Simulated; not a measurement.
# Sc vacancy in MgSc₂S₄: how the atoms around it move

A Sc vacancy in MgSc₂S₄, a crystal with space group Fd3̄m: neutral, in a supercell of 55 atoms whose total spin moment was set to 3 μB. The atoms were relaxed with PBEsol.

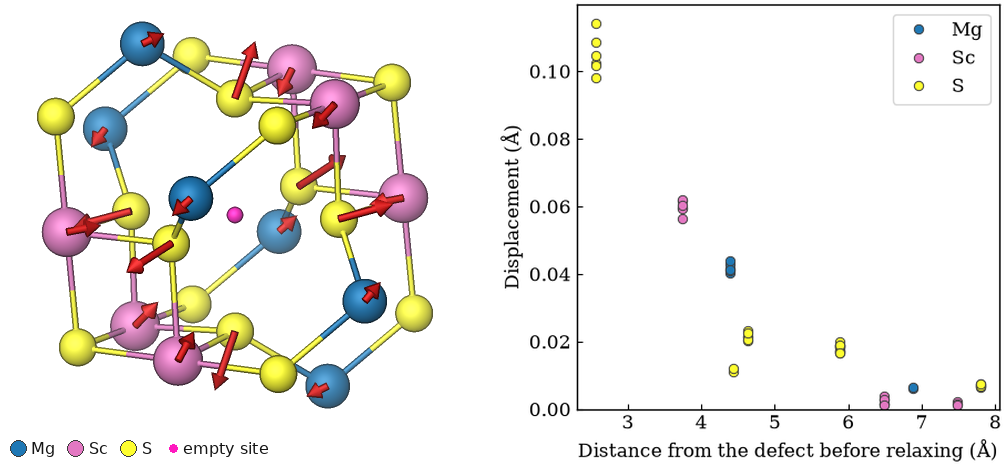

Left: the surroundings of the defect before relaxing, with arrows 13 times as long as the displacements. Right: how far each atom moves.

The nearest neighbours of the empty site are six S. Their distance from it grows from 2.56 to 2.66 Å on average. The largest displacement is 0.11 Å; beyond 5.3 Å, half the shortest distance between a defect and its periodic image, no atom moves by more than 0.02 Å.

Measured cost: 83 s on 4 threads of Arm Neoverse V2, shared host (relaxation of atoms, PBEsol, spin-polarised, Mg8Sc15S32, 55 atoms, k-mesh 1×1×1, cutoff 420 eV).
